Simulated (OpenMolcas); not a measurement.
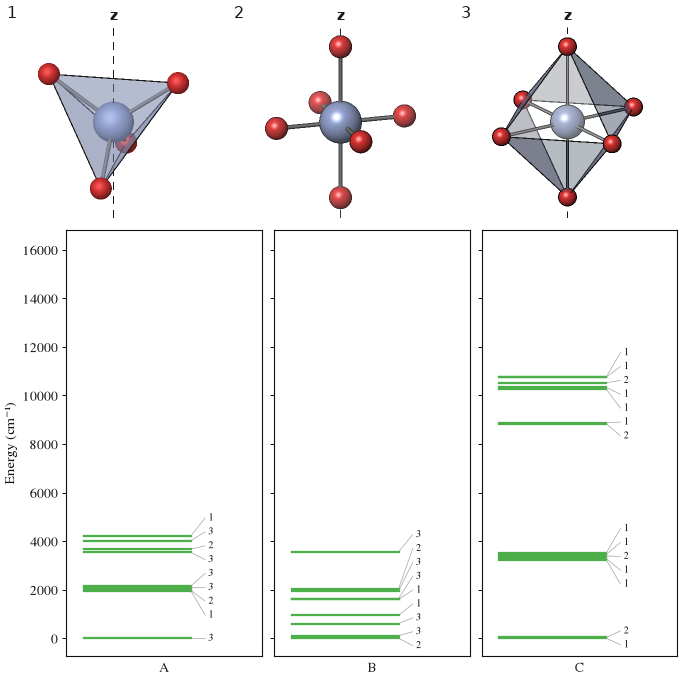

Cr⁴⁺ (3d²) among point charges in three arrangements (top) and its lowest levels in each (bottom, numbers are degeneracies). The calculation used state-averaged CASSCF, active space 2 electrons in the shell 3d, basis ANO-RCC-VDZP, DKH2 scalar Hamiltonian, spin-orbit coupling by RASSI with atomic mean-field integrals (OpenMolcas).

(1) 4 point charges of −3 e at 1.97 Å, arranged as: tetrahedron (Td)
(2) 6 point charges of −2.2 e at 1.57 Å, arranged as: tetragonal octahedron (D4h), axial distortion 1.18
(3) 6 point charges of −2 e at 2.29 Å, arranged as: octahedron (Oh)

Question: Match the level schemes to the arrangements.

Answer: A is (1). The ground level is T₂, 3-fold degenerate, 100 % from states of spin multiplicity 3. The next level lies at 1,960 cm⁻¹ (A₂). B is (3). The ground level is E, doubly degenerate, 100 % from states of spin multiplicity 3. Its principal g values are all close to zero. The next level lies at 109 cm⁻¹ (T₂). C is (2). The ground level is A₁, non-degenerate, 100 % from states of spin multiplicity 3. The next level lies at 35 cm⁻¹ (E).

Note: point charges lack covalency, field too small at true ligand charges.

Run times: 3 timed runs behind this needed 4.8 to 5.6 s of wall time each, on one thread of Arm Neoverse V1. Launch command: `OMP_NUM_THREADS=1 MOLCAS_MEM=1689 MOLCAS_PROJECT=a pymolcas a.inp > a.log`. The hosts were shared with other jobs, which can slow a run.
